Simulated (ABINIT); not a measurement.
## CsCaF3: positron calculation (part 1 of 2)

System: CsCaF3 (Pm-3m, 5 atoms in the cell).
Method: Kohn-Sham DFT of a periodic cell, LDA, JTH PAW LDA v2.0, no spin polarisation (ABINIT 10.8.3).

The structure derives from a Materials Project entry.

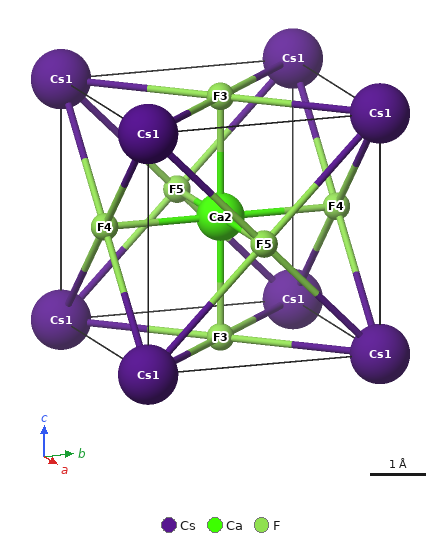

**Figure 1.** The structure as given in the input (ball-and-stick view of the cell of the calculation, seen slightly off an axis; atoms are numbered from 1 in the order of the input).

Input
```
# Datasets
ndtset 2

# Pseudopotentials
pp_dirpath "./"
pseudos "Cs.LDA_PW-JTH.xml, Ca.LDA_PW-JTH.xml, F.LDA_PW-JTH.xml"

# Structure
acell 4.52053103 4.52053103 4.52053103 Angstrom
rprim
     1.0000000000     0.0000000000     0.0000000000
     0.0000000000     1.0000000000     0.0000000000
     0.0000000000     0.0000000000     1.0000000000
ntypat 3
znucl 55 20 9
natom 5
typat 1 2 3 3 3
xred
            0.0            0.0            0.0
            1/2            1/2            1/2
            1/2            1/2            0.0
            1/2            0.0            1/2
            0.0            1/2            1/2

# Plane-wave basis
ecut 20.0
pawecutdg 40.0

# Exchange and correlation
ixc 7

# SCF cycle
nstep 80

# Output
iomode 3
prteig 0
prtebands 0
prtwf 0

# Dataset 1: electrons
kptopt1 1
ngkpt1 4 4 4
nshiftk1 1
shiftk1 0.0 0.0 0.0
nband1 24
occopt1 3
tsmear1 0.00183747
tolvrs1 1.0e-10
prtden1 1

# Dataset 2: positron in the electrons' density
positron2 1
ixcpositron2 11
getden2 1
kptopt2 0
nkpt2 1
kpt2 0.0 0.0 0.0
nband2 1
occopt2 2
occ2 1.0
posocc2 1.0
toldfe2 1.0e-9
optforces2 0
optstress2 0
prtden2 0
```

Machine: 1 thread of Arm Neoverse V2, 24 GiB of memory available, shared host.

Command:
```bash
abinit run.abi > log 2>&1
```

What the program printed
```
.Version 10.8.3 of ABINIT
 DATASET    1 : space group Pm -3 m (#221); Bravais cP (primitive cubic)
================================================================================
 Values of the parameters that define the memory need for DATASET  1.
     intxc =       0    ionmov =       0      iscf =      17    lmnmax =      18
     lnmax =       6     mgfft =      36  mpssoang =       3    mqgrid =    3001
     natom =       5  nloc_mem =       2    nspden =       1   nspinor =       1
    nsppol =       1      nsym =      48    n1xccc =       1    ntypat =       3
    occopt =       3   xclevel =       1
       mpw =        2680          nfft =       46656          nkpt =          10
 PAW method is used; the additional fine FFT grid is defined by:
   mgfftf=        50    nfftf =    125000
================================================================================
================================================================================

 DATASET    2 : space group Pm -3 m (#221); Bravais cP (primitive cubic)
================================================================================
 Values of the parameters that define the memory need for DATASET  2.
     intxc =       0    ionmov =       0      iscf =      17    lmnmax =      18
     lnmax =       6     mgfft =      36  mpssoang =       3    mqgrid =    3001
     natom =       5  nloc_mem =       2    nspden =       1   nspinor =       1
    nsppol =       1      nsym =      48    n1xccc =       1    ntypat =       3
    occopt =       2   xclevel =       1
       mpw =        1301          nfft =       46656          nkpt =           1
 PAW method is used; the additional fine FFT grid is defined by:
   mgfftf=        50    nfftf =    125000
================================================================================
================================================================================

--------------------------------------------------------------------------------
------------- Echo of variables that govern the present computation ------------
--------------------------------------------------------------------------------
 -outvars: echo values of preprocessed input variables --------
            acell      8.5425655904E+00  8.5425655904E+00  8.5425655904E+00 Bohr
              amu      1.32905430E+02  4.00780000E+01  1.89984032E+01
             ecut      2.00000000E+01 Hartree
           getden1          0
           getden2          1
              ixc           7
      ixcpositron1          1
      ixcpositron2         11
           jdtset        1    2
           kptopt1          1
           kptopt2          0
         kptrlatt        4    0    0      0    4    0      0    0    4
          kptrlen1     3.41702624E+01
          kptrlen2     3.00000000E+01
            natom           5
            nband1         24
            nband2          1
           ndtset           2
            ngfft          36      36      36
          ngfftdg          50      50      50
             nkpt1         10
             nkpt2          1
            nstep          80
             nsym          48
           ntypat           3
           occopt1          3
           occopt2          2
        optforces1          2
        optforces2          0
        optstress1          1
        optstress2          0
        pawecutdg      4.00000000E+01 Hartree
         positron1          0
         positron2          1
           prtden1          1
           prtden2          0
        prtebands           0
           prteig           0
            prtwf           0
           shiftk1     0.00000000E+00  0.00000000E+00  0.00000000E+00
           shiftk2     5.00000000E-01  5.00000000E-01  5.00000000E-01
          spgroup         221
           toldfe1     0.00000000E+00 Hartree
           toldfe2     1.00000000E-09 Hartree
           tolvrs1     1.00000000E-10
           tolvrs2     0.00000000E+00
           tsmear1     1.83747000E-03 Hartree
           tsmear2     1.00000000E-02 Hartree
            typat      1  2  3  3  3
           useylm           1
           xangst      0.0000000000E+00  0.0000000000E+00  0.0000000000E+00
                       2.2602655150E+00  2.2602655150E+00  2.2602655150E+00
                       2.2602655150E+00  2.2602655150E+00  0.0000000000E+00
                       2.2602655150E+00  0.0000000000E+00  2.2602655150E+00
                       0.0000000000E+00  2.2602655150E+00  2.2602655150E+00
            xcart      0.0000000000E+00  0.0000000000E+00  0.0000000000E+00
                       4.2712827952E+00  4.2712827952E+00  4.2712827952E+00
                       4.2712827952E+00  4.2712827952E+00  0.0000000000E+00
                       4.2712827952E+00  0.0000000000E+00  4.2712827952E+00
                       0.0000000000E+00  4.2712827952E+00  4.2712827952E+00
             xred      0.0000000000E+00  0.0000000000E+00  0.0000000000E+00
                       5.0000000000E-01  5.0000000000E-01  5.0000000000E-01
                       5.0000000000E-01  5.0000000000E-01  0.0000000000E+00
                       5.0000000000E-01  0.0000000000E+00  5.0000000000E-01
                       0.0000000000E+00  5.0000000000E-01  5.0000000000E-01
            znucl       55.00000   20.00000    9.00000

================================================================================

 chkinp: Checking input parameters for consistency, jdtset=   1.

 chkinp: Checking input parameters for consistency, jdtset=   2.

================================================================================
== DATASET  1 ==================================================================

--- !DatasetInfo
iteration_state: {dtset: 1, }
dimensions: {natom: 5, nkpt: 10, mband: 24, nsppol: 1, nspinor: 1, nspden: 1, mpw: 2680, }
cutoff_energies: {ecut:  20.0, pawecutdg:  40.0, }
electrons: {nelect:   4.00000000E+01, charge:   0.00000000E+00, occopt:   3.00000000E+00, tsmear:   1.83747000E-03, }
meta: {optdriver: 0, ionmov: 0, optcell: 0, iscf: 17, paral_kgb: 0, }
...

 Exchange-correlation functional for the present dataset will be:
  LDA: Perdew-Wang 92 LSD fit to Ceperley-Alder data - ixc=7
  J.P.Perdew and Y.Wang, PRB 45, 13244 (1992)

 Real(R)+Recip(G) space primitive vectors, cartesian coordinates (Bohr,Bohr^-1):
 R(1)=  8.5425656  0.0000000  0.0000000  G(1)=  0.1170609  0.0000000  0.0000000
 R(2)=  0.0000000  8.5425656  0.0000000  G(2)=  0.0000000  0.1170609  0.0000000
 R(3)=  0.0000000  0.0000000  8.5425656  G(3)=  0.0000000  0.0000000  0.1170609
 Unit cell volume ucvol=  6.2339737E+02 bohr^3
 Angles (23,13,12)=  9.00000000E+01  9.00000000E+01  9.00000000E+01 degrees

 Coarse grid specifications (used for wave-functions):

 getcut: wavevector=  0.0000  0.0000  0.0000  ngfft=  36  36  36
         ecut(hartree)=     20.000   => boxcut(ratio)=   2.09331

 Fine grid specifications (used for densities):

 getcut: wavevector=  0.0000  0.0000  0.0000  ngfft=  50  50  50
         ecut(hartree)=     40.000   => boxcut(ratio)=   2.05583

--- Pseudopotential description ------------------------------------------------
- pspini: atom type   1  psp file is ./Cs.LDA_PW-JTH.xml
 Pseudopotential format is: paw10
 basis_size (lnmax)=  6 (lmn_size= 18), orbitals=   0   0   1   1   2   2
 Spheres core radius: rc_sph= 2.20660278
 Shapefunction is SIN type: shapef(r)=[sin(pi*r/rshp)/(pi*r/rshp)]**2
 Radius for shape functions =  2.00394208
 Compensation charge density is not taken into account in XC energy/potential

- pspini: atom type   2  psp file is ./Ca.LDA_PW-JTH.xml
 Pseudopotential format is: paw10
 basis_size (lnmax)=  6 (lmn_size= 18), orbitals=   0   0   1   1   2   2
 Spheres core radius: rc_sph= 1.91415326
 Shapefunction is SIN type: shapef(r)=[sin(pi*r/rshp)/(pi*r/rshp)]**2
 Radius for shape functions =  1.70813664
 Compensation charge density is not taken into account in XC energy/potential

- pspini: atom type   3  psp file is ./F.LDA_PW-JTH.xml
 Pseudopotential format is: paw10
 basis_size (lnmax)=  4 (lmn_size=  8), orbitals=   0   0   1   1
 Spheres core radius: rc_sph= 1.40288605
 Shapefunction is SIN type: shapef(r)=[sin(pi*r/rshp)/(pi*r/rshp)]**2
 Radius for shape functions =  1.20455331
 Compensation charge density is not taken into account in XC energy/potential

   3.47294674E+03                                ecore*ucvol(ha*bohr**3)
--------------------------------------------------------------------------------

================================================================================

--- !BeginCycle
iteration_state: {dtset: 1, }
solver: {iscf: 17, nstep: 80, nline: 4, wfoptalg: 10, }
tolerances: {tolvrs: 1.00E-10, }
...

     iter   Etot(hartree)      deltaE(h)  residm     nres2
 ETOT  1  -131.20694927505    -1.312E+02 3.160E-01 1.847E+01
 ETOT  2  -131.20012188836     6.827E-03 3.690E-02 1.261E+01
 ETOT  3  -131.17950148499     2.062E-02 2.099E-03 8.751E-01
 ETOT  4  -131.17527376940     4.228E-03 1.126E-02 7.753E-02
 ETOT  5  -131.17504281190     2.310E-04 5.518E-03 1.996E-02
 ETOT  6  -131.17478295746     2.599E-04 1.207E-03 1.941E-03
 ETOT  7  -131.17476508111     1.788E-05 8.985E-04 4.826E-04
 ETOT  8  -131.17475574171     9.339E-06 1.064E-03 3.918E-05
 ETOT  9  -131.17475593678    -1.951E-07 4.965E-04 6.258E-07
 ETOT 10  -131.17475593696    -1.810E-10 3.729E-04 1.698E-07
 ETOT 11  -131.17475593654     4.258E-10 1.274E-04 2.742E-08
 ETOT 12  -131.17475593651     3.303E-11 1.016E-04 1.242E-09
 ETOT 13  -131.17475593650     5.571E-12 5.088E-05 1.095E-10
 ETOT 14  -131.17475593650     2.842E-14 2.803E-05 4.527E-12

 At SCF step   14       nres2   =  4.53E-12 < tolvrs=  1.00E-10 =>converged.

 Cartesian components of stress tensor (hartree/bohr^3)
  sigma(1 1)=  1.54800096E-04  sigma(3 2)=  0.00000000E+00
  sigma(2 2)=  1.54800096E-04  sigma(3 1)=  0.00000000E+00
  sigma(3 3)=  1.54800096E-04  sigma(2 1)=  0.00000000E+00

--- !ResultsGS
iteration_state: {dtset: 1, }
comment   : Summary of ground state results
lattice_vectors:
- [  8.5425656,   0.0000000,   0.0000000, ]
- [  0.0000000,   8.5425656,   0.0000000, ]
- [  0.0000000,   0.0000000,   8.5425656, ]
lattice_lengths: [   8.54257,    8.54257,    8.54257, ]
lattice_angles: [ 90.000,  90.000,  90.000, ] # degrees, (23, 13, 12)
lattice_volume:   6.2339737E+02
convergence: {deltae:  2.842E-14, res2:  4.527E-12, residm:  2.803E-05, diffor: null, }
etotal    :  -1.31174756E+02
entropy   :   0.00000000E+00
fermie    :   1.46591346E-01
cartesian_stress_tensor: # hartree/bohr^3
- [  1.54800096E-04,   0.00000000E+00,   0.00000000E+00, ]
- [  0.00000000E+00,   1.54800096E-04,   0.00000000E+00, ]
- [  0.00000000E+00,   0.00000000E+00,   1.54800096E-04, ]
pressure_GPa:  -4.5544E+00
xred      :
- [  0.0000E+00,   0.0000E+00,   0.0000E+00, Cs]
- [  5.0000E-01,   5.0000E-01,   5.0000E-01, Ca]
- [  5.0000E-01,   5.0000E-01,   0.0000E+00,  F]
- [  5.0000E-01,   0.0000E+00,   5.0000E-01,  F]
- [  0.0000E+00,   5.0000E-01,   5.0000E-01,  F]
cartesian_forces: # hartree/bohr
- [ -0.00000000E+00,  -0.00000000E+00,  -0.00000000E+00, ]
- [ -0.00000000E+00,  -0.00000000E+00,  -0.00000000E+00, ]
- [ -0.00000000E+00,  -0.00000000E+00,  -0.00000000E+00, ]
- [ -0.00000000E+00,  -0.00000000E+00,  -0.00000000E+00, ]
- [ -0.00000000E+00,  -0.00000000E+00,  -0.00000000E+00, ]
force_length_stats: {min:   0.00000000E+00, max:   0.00000000E+00, mean:   0.00000000E+00, }
...

 Integrated electronic density in atomic spheres:
 ------------------------------------------------
 Atom  Sphere_radius  Integrated_density
    1        2.20660          5.37051050
    2        1.91415          7.41114761
    3        1.40289          5.64080543
    4        1.40289          5.64080543
    5        1.40289          5.64080543

================================================================================

 ----iterations are completed or convergence reached----

 Mean square residual over all n,k,spin=   48.627E-08; max=  28.035E-06
 reduced coordinates (array xred) for    5 atoms
       0.000000000000      0.000000000000      0.000000000000
       0.500000000000      0.500000000000      0.500000000000
       0.500000000000      0.500000000000      0.000000000000
       0.500000000000      0.000000000000      0.500000000000
       0.000000000000      0.500000000000      0.500000000000
 rms dE/dt=  0.0000E+00; max dE/dt=  0.0000E+00; dE/dt below (all hartree)
    1       0.000000000000      0.000000000000      0.000000000000
    2       0.000000000000      0.000000000000      0.000000000000
    3       0.000000000000      0.000000000000      0.000000000000
    4       0.000000000000      0.000000000000      0.000000000000
    5       0.000000000000      0.000000000000      0.000000000000

 cartesian coordinates (angstrom) at end:
    1      0.00000000000000     0.00000000000000     0.00000000000000
    2      2.26026551500000     2.26026551500000     2.26026551500000
    3      2.26026551500000     2.26026551500000     0.00000000000000
    4      2.26026551500000     0.00000000000000     2.26026551500000
    5      0.00000000000000     2.26026551500000     2.26026551500000
```

Cost: the ABINIT run behind this (5 atoms in its input) took 22 s on one thread of Arm Neoverse V2. The machine was shared, so the time is rough.
